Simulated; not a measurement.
# Second-order quadrupolar lines: ³⁹K in KCHO₂

KCHO₂ in the orthorhombic space group Cmcm. The field gradients at the nuclei come from a PBEsol calculation by the program. ³⁹K has spin 3/2. Drawn is its central transition under fast spinning, to second order in the quadrupolar coupling, with 0.60 ppm of broadening; dotted lines mark the isotropic shift.

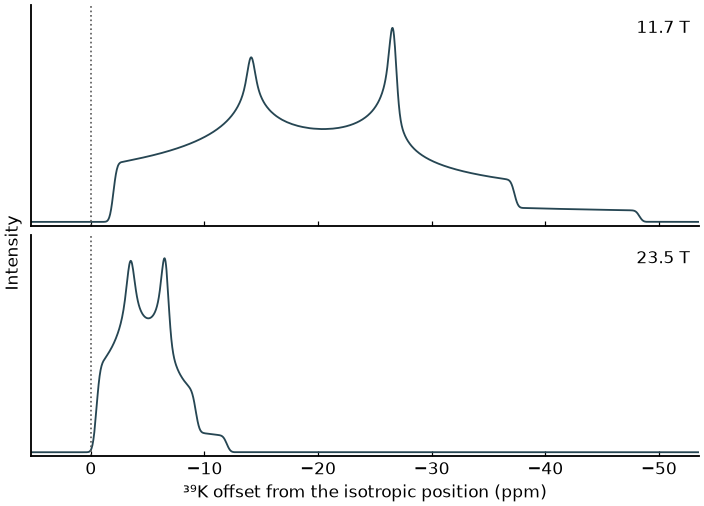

| site | neighbours | atoms in the computed cell | C_Q (MHz) | η |
| --- | --- | --- | --- | --- |
| K | eight O at 2.86 to 3.02 Å | 2 | 0.64 | 0.45 |

The steps and horns of the line aren't separate sites; they belong to crystallites turned differently against the field. The second-order effect pulls the line to the right of its isotropic position, the centre of gravity of K by 20.0 ppm at 11.7 T and by 4.9 ppm at 23.5 T. In ppm it falls with the square of the field, so the width shrinks by the same factor, 4.0. The run says nothing on whether this crystal structure is the stable one.

Cost of the run (SCF and fields at the nuclei, PBEsol, KHCO2, 10 atoms, k-mesh 4×4×3, cutoff 420 eV): 0.98 s of wall time on 4 threads of Arm Neoverse V2, shared host.
